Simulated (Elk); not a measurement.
**Dielectric function and optical constants of BaF2 (Frankdicksonite)**

Aim: the dielectric function of BaF2 (Frankdicksonite), and the optical constants that follow from it.

Calculated with Elk 11.2.3 (patched build); DFT, PBE, all-electron APW+lo, Dirac cores, scalar-relativistic bands, independent-particle optical response without local fields.

## 1. Starting point

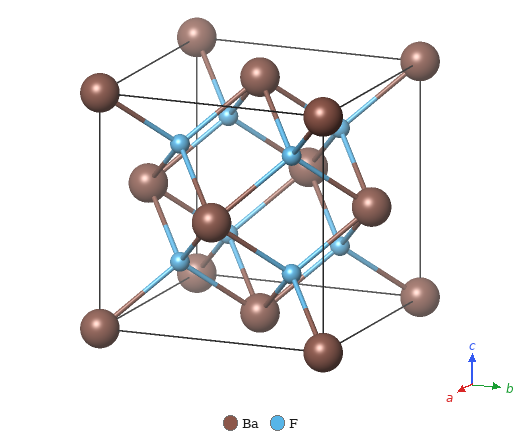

Start, viewed slightly off an axis; barium brown, fluorine blue. This picture shows the conventional cell, with its axes. Some periodic images of atoms are drawn too.

Structure file:

```cif
data_structure
_symmetry_space_group_name_H-M 'Fm-3m'
_symmetry_Int_Tables_number 225
_cell_length_a 6.2001
_cell_length_b 6.2001
_cell_length_c 6.2001
_cell_angle_alpha 90.000
_cell_angle_beta 90.000
_cell_angle_gamma 90.000
_cell_volume 238.34
loop_
_atom_site_label
_atom_site_type_symbol
_atom_site_symmetry_multiplicity
_atom_site_Wyckoff_symbol
_atom_site_fract_x
_atom_site_fract_y
_atom_site_fract_z
_atom_site_occupancy
Ba1 Ba 4 a 0.00000 0.00000 0.00000 1
F1 F 8 c 0.25000 0.25000 0.75000 1
```

## 2. Ground state

First the ground state: is it a metal or has it a gap?

This step: DFT, PBE, all-electron APW+lo, Dirac cores, scalar-relativistic bands, ground state (Elk 11.2.3 (patched build)).

Contents of elk.in:

```
tasks
  0
  120

xctype
  20

nempty
  14

lorbcnd
  .true.

rgkmax
  7.0

swidth
  0.0018375

maxscl
  100

epsengy
  1e-05

sppath
  './'

avec
  0.000000000000 5.858245472646 5.858245472646
  5.858245472646 0.000000000000 5.858245472646
  5.858245472646 5.858245472646 0.000000000000

atoms
  2
  'Ba.in'
  1
  0.000000000000 0.000000000000 0.000000000000   0.000 0.000 0.000
  'F.in'
  2
  0.750000000000 0.750000000000 0.750000000000   0.000 0.000 0.000
  0.250000000000 0.250000000000 0.250000000000   0.000 0.000 0.000

ngridk
  9 9 9
```

The run is started by

```
> OMP_NUM_THREADS=4 elk
```

Numbers of over 12 decimals in the logs are rounded to 6 here.

Log:

```text
┌─────────────────────────┐
│ Elk code version 11.2.3 │
└─────────────────────────┘

All units are atomic (Hartree, Bohr, etc.)

┌─────────────────────────────────────────────────┐
│ Ground-state run starting from atomic densities │
└─────────────────────────────────────────────────┘

Lattice vectors :
   0.000000000       5.858245473       5.858245473
   5.858245473       0.000000000       5.858245473
   5.858245473       5.858245473       0.000000000

Reciprocal lattice vectors :
 -0.5362685241      0.5362685241      0.5362685241
  0.5362685241     -0.5362685241      0.5362685241
  0.5362685241      0.5362685241     -0.5362685241

Unit cell volume      :    402.0987216
Brillouin zone volume :   0.6168888387

Muffin-tin inner radius fraction :   0.1000000000E-01

Nuclei treated as point charges

Species : 1 (Ba)
 parameters loaded from : Ba.in
 name : barium
 nuclear charge    :   -56.00000000
 electronic charge :    56.00000000
 atomic mass :    250331.8071
 muffin-tin radius :    2.800000000
 number of radial points in muffin-tin :   1393
 inner part over the whole radius :   0.9950032293E-02
 number on inner part of muffin-tin    :    996
 approximate nuclear radius :   0.9171481901E-04
 number of mesh points to nuclear radius :    504
 atomic positions (lattice), magnetic fields (Cartesian) :
  1 :   0.00000000  0.00000000  0.00000000    0.00000000  0.00000000  0.00000000

Species : 2 (F)
 parameters loaded from : F.in
 name : fluorine
 nuclear charge    :   -9.000000000
 electronic charge :    9.000000000
 atomic mass :    34631.97045
 muffin-tin radius :    2.000000000
 number of radial points in muffin-tin :    593
 inner part over the whole radius :   0.9949055222E-02
 number on inner part of muffin-tin    :    410
 approximate nuclear radius :   0.5278478738E-04
 number of mesh points to nuclear radius :    175
 atomic positions (lattice), magnetic fields (Cartesian) :
  1 :  -0.25000000 -0.25000000 -0.25000000    0.00000000  0.00000000  0.00000000
  2 :   0.25000000  0.25000000  0.25000000    0.00000000  0.00000000  0.00000000

Total number of atoms per unit cell :    3
Total muffin-tin volume :    158.9729659
 ratio of muffin-tin to unit cell volume :   0.3953580484

Spin treatment :
 spin-unpolarised

Number of Bravais lattice symmetries :   48
Number of crystal symmetries         :   48
Crystal has inversion symmetry
Real symmetric eigensolver will be used

k-point grid :      9     9     9
k-point offset :    0.000000000       0.000000000       0.000000000
k-point set is reduced with full crystal symmetry group
Total number of k-points :       35

Muffin-tin radius times maximum |G+k| :    7.000000000
 using average radius
Maximum |G+k| for APW functions       :    3.088235294
Maximum (1/2)|G+k|²                   :    4.768598616
Maximum |G| for potential and density :    12.00000000
Constant for pseudocharge density :    8
 order of it for each species :   15  15
 order of it for pair densities of each species (exact exchange by exxq0 0: 15) :   15   6
Radial integration step length :    1

G-vector grid sizes :     32    32    32
Number of G-vectors :    11791

Maximum angular momentum used for
 APW functions            :    8
 outer part of muffin-tin :    6
 inner part of muffin-tin :    2

Total nuclear charge    :   -74.00000000
Total core charge       :    40.00000000
Total valence charge    :    34.00000000
Total excess charge     :    0.000000000
Total electronic charge :    74.00000000

Effective Wigner radius, rₛ :    1.090613295

Number of empty states         :     42
Total number of valence states :     60
Total number of core states    :     40

Conduction state local-orbitals added automatically
Third-order local-orbitals added for an l without core states : F
Total number of local-orbitals :    181

Exchange-correlation functional :     20     0     0
 Perdew-Burke-Ernzerhof, Phys. Rev. Lett. 77, 3865 (1996)
 gradient requirement :    1
 generalised gradient approximation (GGA)

Smearing type :    3
 Fermi-Dirac
Smearing width :   0.1837500000E-02
Effective electronic temperature (K) :    580.2366081

Mixing type :    3
 Broyden mixing, J. Phys. A: Math. Gen. 17, L317 (1984)

Kohn-Sham potential initialised from atomic data

┌──────────────────────────────┐
│ Self-consistent loop started │
└──────────────────────────────┘

┌─────────────────┐
│ Loop number : 1 │
└─────────────────┘

Energies :
 Fermi                       :    -0.159552
 sum of occupied eigenvalues :     -5121.4137209837
 electron kinetic            :      8890.8443578186
 core electron kinetic       :      8572.7668622675
 Coulomb                     :     -17010.835668886
 Coulomb potential           :     -13714.928899621
 nuclear-nuclear             :     -721.80803902156
 electron-nuclear            :     -18875.893572912
 Hartree                     :      2586.8659430482
 Madelung                    :     -10153.371219075
 xc potential                :     -297.32917918109
 exchange                    :     -216.06992344929
 correlation                 :     -3.671946
 electron entropic           :    -0.46106015516341E-11
 total energy                :     -8339.7331808440

Density of states at Fermi energy :   0.5440737784E-07
 (states/Hartree/unit cell)

Estimated indirect band gap :   0.3129162074
 from k-point 19 to k-point 1
Estimated direct band gap   :   0.3178064434
 at k-point 1

Charges :
 core                        :    40.00000000
 valence                     :    34.00000000
 interstitial                :    1.993905579
 muffin-tins (core leakage)
  species : 1 (Ba)
   atom 1                    :    53.53364234     (  0.5127128802E-05)
  species : 2 (F)
   atom 1                    :    9.236226038     ( -0.2954245386E-06)
   atom 2                    :    9.236226038     ( -0.2954245386E-06)
 total in muffin-tins        :    72.00609442
 total calculated charge     :    73.99986078
 total charge                :    74.00000000
 error                       :   0.1392237678E-03

┌─────────────────┐
│ Loop number : 2 │
└─────────────────┘

Energies :
 Fermi                       :    -0.156453
 sum of occupied eigenvalues :     -5121.3152849696
 electron kinetic            :      8890.4473655040
 core electron kinetic       :      8572.5820304070
 Coulomb                     :     -17010.777655803
 Coulomb potential           :     -13714.887942773
 nuclear-nuclear             :     -721.80803902156
 electron-nuclear            :     -18875.816313442
 Hartree                     :      2586.8466966603
 Madelung                    :     -10153.333684416
 xc potential                :     -296.87470770061
 exchange                    :     -216.05841121174
 correlation                 :     -3.671886
 electron entropic           :    -0.46090784999276E-11
 total energy                :     -8340.0605872364

Density of states at Fermi energy :   0.5440916072E-07
 (states/Hartree/unit cell)

Estimated indirect band gap :   0.3112175462
 from k-point 19 to k-point 1
Estimated direct band gap   :   0.3160405651
 at k-point 1

Charges :
 core                        :    40.00000000
 valence                     :    34.00000000
 interstitial                :    2.000587932
 muffin-tins (core leakage)
  species : 1 (Ba)
   atom 1                    :    53.53707004     (  0.5124781069E-05)
  species : 2 (F)
   atom 1                    :    9.231171013     ( -0.2954245391E-06)
   atom 2                    :    9.231171013     ( -0.2954245391E-06)
 total in muffin-tins        :    71.99941207
 total calculated charge     :    73.99986117
 total charge                :    74.00000000
 error                       :   0.1388321858E-03

RMS change in Kohn-Sham potential (target) :   0.9343274314     (  0.1000000000E-05)
Absolute change in total energy (target)   :   0.3274063924     (  0.1000000000E-04)

[... 14 loops left out ...]

┌──────────────────┐
│ Loop number : 17 │
└──────────────────┘

Energies :
 Fermi                       :     0.57005980264470E-01
 sum of occupied eigenvalues :     -5110.7120168600
 electron kinetic            :      8888.0399995145
 core electron kinetic       :      8572.3734041226
 Coulomb                     :     -17008.172279932
 Coulomb potential           :     -13712.787712466
 nuclear-nuclear             :     -721.80803902156
 electron-nuclear            :     -18872.490511699
 Hartree                     :      2586.1262707890
 Madelung                    :     -10151.778423699
 xc potential                :     -285.96430390839
 exchange                    :     -215.61156691000
 correlation                 :     -3.669918
 electron entropic           :    -0.45428081725146E-11
 total energy                :     -8339.4137657339

Density of states at Fermi energy :   0.5441758304E-07
 (states/Hartree/unit cell)

Estimated indirect band gap :   0.2521451064
 from k-point 19 to k-point 1
Estimated direct band gap   :   0.2557223585
 at k-point 1

Charges :
 core                        :    40.00000000
 valence                     :    34.00000000
 interstitial                :    2.267480990
 muffin-tins (core leakage)
  species : 1 (Ba)
   atom 1                    :    53.69679047     (  0.5059447744E-05)
  species : 2 (F)
   atom 1                    :    9.017864271     ( -0.2954233280E-06)
   atom 2                    :    9.017864271     ( -0.2954233280E-06)
 total in muffin-tins        :    71.73251901
 total calculated charge     :    73.99987160
 total charge                :    74.00000000
 error                       :   0.1283960167E-03

RMS change in Kohn-Sham potential (target) :   0.7052399212E-08 (  0.1000000000E-05)
Absolute change in total energy (target)   :   0.5373009117E-05 (  0.1000000000E-04)

Convergence targets achieved

┌──────────────────┐
│ Loop number : 18 │
└──────────────────┘

Energies :
 Fermi                       :     0.57005984464856E-01
 sum of occupied eigenvalues :     -5110.7120166759
 electron kinetic            :      8888.0399997023
 core electron kinetic       :      8572.3734042396
 Coulomb                     :     -17008.172279954
 Coulomb potential           :     -13712.787712459
 nuclear-nuclear             :     -721.80803902156
 electron-nuclear            :     -18872.490511713
 Hartree                     :      2586.1262707805
 Madelung                    :     -10151.778423724
 xc potential                :     -285.96430391918
 exchange                    :     -215.61156691149
 correlation                 :     -3.669918
 electron entropic           :    -0.45428071671586E-11
 total energy                :     -8339.4137655694

Density of states at Fermi energy :   0.5441758276E-07
 (states/Hartree/unit cell)

Estimated indirect band gap :   0.2521451041
 from k-point 19 to k-point 1
Estimated direct band gap   :   0.2557223564
 at k-point 1

Charges :
 core                        :    40.00000000
 valence                     :    34.00000000
 interstitial                :    2.267480982
 muffin-tins (core leakage)
  species : 1 (Ba)
   atom 1                    :    53.69679047     (  0.5059447908E-05)
  species : 2 (F)
   atom 1                    :    9.017864272     ( -0.2954229648E-06)
   atom 2                    :    9.017864272     ( -0.2954229648E-06)
 total in muffin-tins        :    71.73251902
 total calculated charge     :    73.99987160
 total charge                :    74.00000000
 error                       :   0.1283960228E-03

┌──────────────────────────────┐
│ Self-consistent loop stopped │
└──────────────────────────────┘

Wrote STATE.OUT
```

It took 13 s on 4 threads of Arm Neoverse V2, shared host; peak memory 0.14 GiB.

Numbers from this step:

```
total energy           : -8339 Ha
Fermi energy           : 1.551 eV
DOS at the Fermi level : 2.00e-9 states/eV/cell
gap on the k-mesh      : 6.861 eV
direct gap on the mesh : 6.959 eV
```

There is a gap, 6.86 eV on this mesh (points off the mesh can give less), so no carriers' term is needed.

## 3. Independent particles

With the density converged, the vertical transitions are summed over the zone.

This step: DFT, PBE, all-electron APW+lo, Dirac cores, scalar-relativistic bands, independent-particle optical response without local fields (Elk 11.2.3 (patched build)).

elk.in: that of step 2 with these lines changed.

```diff
@@ -1,4 +1,6 @@
 tasks
-  0
-  120
+  121
+
+optcomp
+  1 1
 
@@ -17,9 +19,7 @@
 swidth
-  0.0018375
+  0.0036749
 
-maxscl
-  100
-
-epsengy
-  1e-05
+wplot
+  400 100 0
+  0.0 0.80849
```

The run is started by

```
> OMP_NUM_THREADS=4 elk
```

Log:

```text
┌─────────────────────────────────┐
│ Elk code version 11.2.3 started │
└─────────────────────────────────┘

Info(readinput): the functional depends on the density's gradient
 muffin-tin radial points multiplied by    2.00000
 (not where nrmtscf is given)

┌────────────────────┐
│ Current task : 121 │
└────────────────────┘

Info(dielectric):
 dielectric tensor written to EPSILON_ij.OUT
 optical conductivity written to SIGMA_ij.OUT
 for components
  i = 1, j = 1

┌──────────────────┐
│ Elk code stopped │
└──────────────────┘
```

Elapsed: 2.2 s, on 4 threads; peak memory 0.04 GiB.

Read-outs, printed or worked out from the files:

| Quantity | Value |
| --- | --- |
| electronic dielectric constant ε∞, mean over x, y and z (by symmetry where fewer were run) | 2.480 |
| main peak of Im epsilon, first axis | 19.60 eV |

The Im ε, E ∥ x has structure finer than the step of the table below, so its rows give means over 1 eV, whole bins alone (the curve runs from 0 to 21.9 eV). Peaks (eV: height): 9.9: 4.3, 10.4: 3.85, 11.9: 2.90, 13.5: 1.67, 15.7: 2.13, 17.5: 4.37, 19.6: 4.37.

Values under the direct gap are tails of Lorentzian lines. The Im ε, E ∥ x by photon energy; means over each step:

```tsv
photon energy (eV)	Im ε, E ∥ x
1	0.00195
2	0.00412
3	0.00684
4	0.0107
5	0.0171
6	0.0315
7	0.196
8	0.813
9	1.60
10	3.77
11	2.41
12	2.03
13	1.18
14	1.28
15	1.07
16	1.66
17	2.39
18	3.36
19	1.75
20	2.30
21	1.21
```

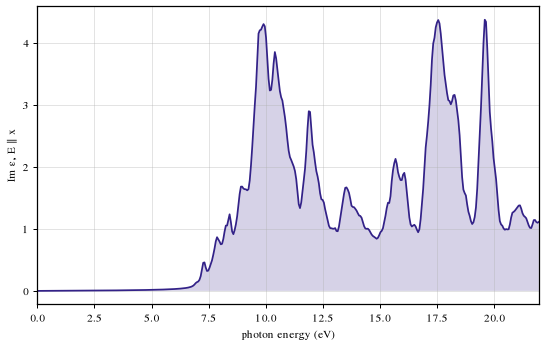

Im ε, E ∥ x, plotted against photon energy.

Table of Re ε, E ∥ x by photon energy:

```tsv
photon energy (eV)	Re ε, E ∥ x
0	2.48
1	2.49
2	2.52
3	2.57
4	2.66
5	2.79
6	3.02
7	3.50
8	3.77
9	4.11
10	2.28
11	0.855
12	0.846
13	1.39
14	1.32
15	2.07
16	1.73
17	3.41
18	0.325
19	0.550
20	-1.23
21	-0.0340
```

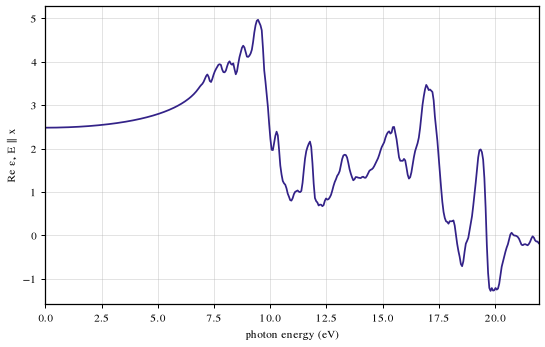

Re ε, E ∥ x against photon energy.

Refractive index n and extinction k against photon energy:

```tsv
photon energy (eV)	n	k
0	1.57	0
2	1.59	0.00129
4	1.63	0.00325
6	1.74	0.00867
8	1.95	0.199
10	1.87	1.10
12	1.33	0.967
14	1.26	0.506
16	1.46	0.638
18	1.31	1.18
20	0.758	1.34
```

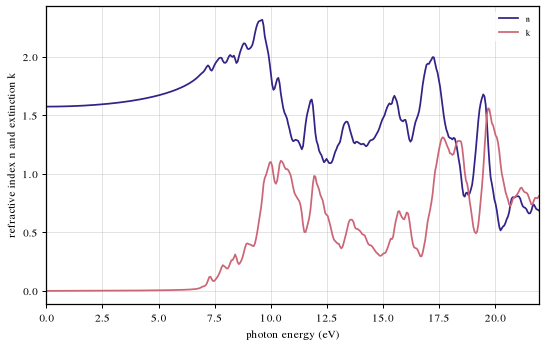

Refractive index n and extinction k, plotted against photon energy.

The reflectivity at normal incidence, E ∥ x has structure finer than the step of the table below, so its rows give means over 1 eV, whole bins alone (the curve runs from 0 to 21.9 eV). Peaks (eV: height): 10.0: 21.2, 11.9: 16.8, 15.7: 11.1, 18.5: 29.9, 20.2: 42.5, 21.5: 22.7.

The reflectivity at normal incidence, E ∥ x by photon energy; means over each step:

```tsv
photon energy (eV)	reflectivity at normal incidence, E ∥ x (%)
1	5.03
2	5.15
3	5.39
4	5.75
5	6.33
6	7.29
7	9.17
8	11.2
9	14.1
10	19.7
11	14.3
12	12.1
13	5.86
14	6.08
15	5.72
16	8.50
17	13.5
18	24.1
19	15.3
20	34.7
21	20.0
```

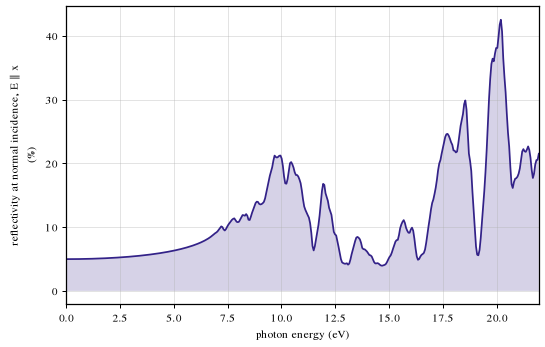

Reflectivity at normal incidence, E ∥ x, plotted against photon energy.

The loss function −Im 1/ε at q → 0, E ∥ x has structure finer than the step of the table below, so its rows give means over 2 eV, whole bins alone (the curve runs from 0 to 21.9 eV). Peaks (eV: height): 11.4: 0.443, 12.6: 0.542, 13.7: 0.390, 16.2: 0.375, 18.9: 0.789, 20.6: 0.998, 21.6: 0.982.

Values under the direct gap are tails of Lorentzian lines. Loss function −Im 1/ε at q → 0, E ∥ x against energy loss; means over each step:

```tsv
energy loss (eV)	loss function −Im 1/ε at q → 0, E ∥ x
2	6.5e-4
4	0.00153
6	0.00406
8	0.0483
10	0.181
12	0.399
14	0.308
16	0.219
18	0.349
20	0.518
```

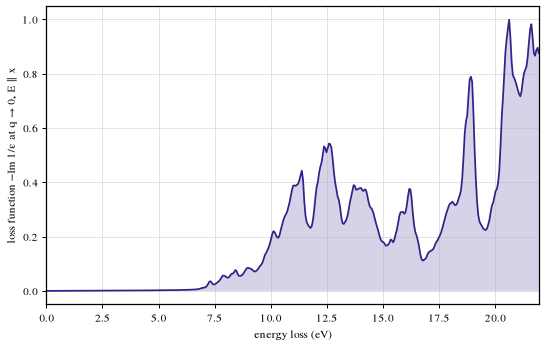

Loss function −Im 1/ε at q → 0, E ∥ x against energy loss.

Optical constants at common wavelengths, from n + ik = √ε:

```tsv
wavelength (nm)	n	k	R (%)	1/α
1064	1.58	0.001	5.0	118 µm
800	1.58	0.001	5.1	65 µm
532	1.59	0.002	5.2	27 µm
405	1.61	0.002	5.4	15 µm
365	1.61	0.003	5.5	12 µm
248	1.67	0.005	6.3	3.9 µm
193	1.78	0.012	7.9	1.3 µm
```

Below the direct gap, k and the depth come from the tails of the Lorentzian lines, not from transitions.

## 4. Outcome

| Item | Value |
| --- | --- |
| electronic dielectric constant ε∞, mean over x, y and z (by symmetry where fewer were run) (independent particles) | 2.48 |
| main peak of Im epsilon, first axis | 19.6 eV |

At this level (PBE, independent particles) BaF2 has ε∞ = 2.48 and n = 1.58 at 1550 nm, and Im ε peaks at 19.6 eV. On the mesh the gap is 6.86 eV and the least direct gap 6.96 eV, so on this mesh the band edges lie at different points. Distinct maxima of Im ε, read by a parabola through the highest points, lie at 9.90 eV (4.3), 10.40 eV (3.9), 17.54 eV (4.4) and 19.60 eV (4.4). Excitons and phonon-assisted transitions are missing, and so are local fields; PBE gaps are as a rule too small, which pulls the onset down and ε∞ up. Spin-orbit coupling is left out although heavy atoms are present. The sum runs over mesh points, so small or evenly spaced maxima can still be ripples of the mesh.

[Machine, clock and banner lines and Python warnings are left out of the logs.]

[Logs are printed without paths, hosts, clocks, repeated set-up lines and the standing remarks that a program may print on its own settings, such as how far it seeks lower states.]

[Hosts, paths, dates, database ids (printed as entryN), source tags and the programs' standing remarks are cut or masked in the printed files.]
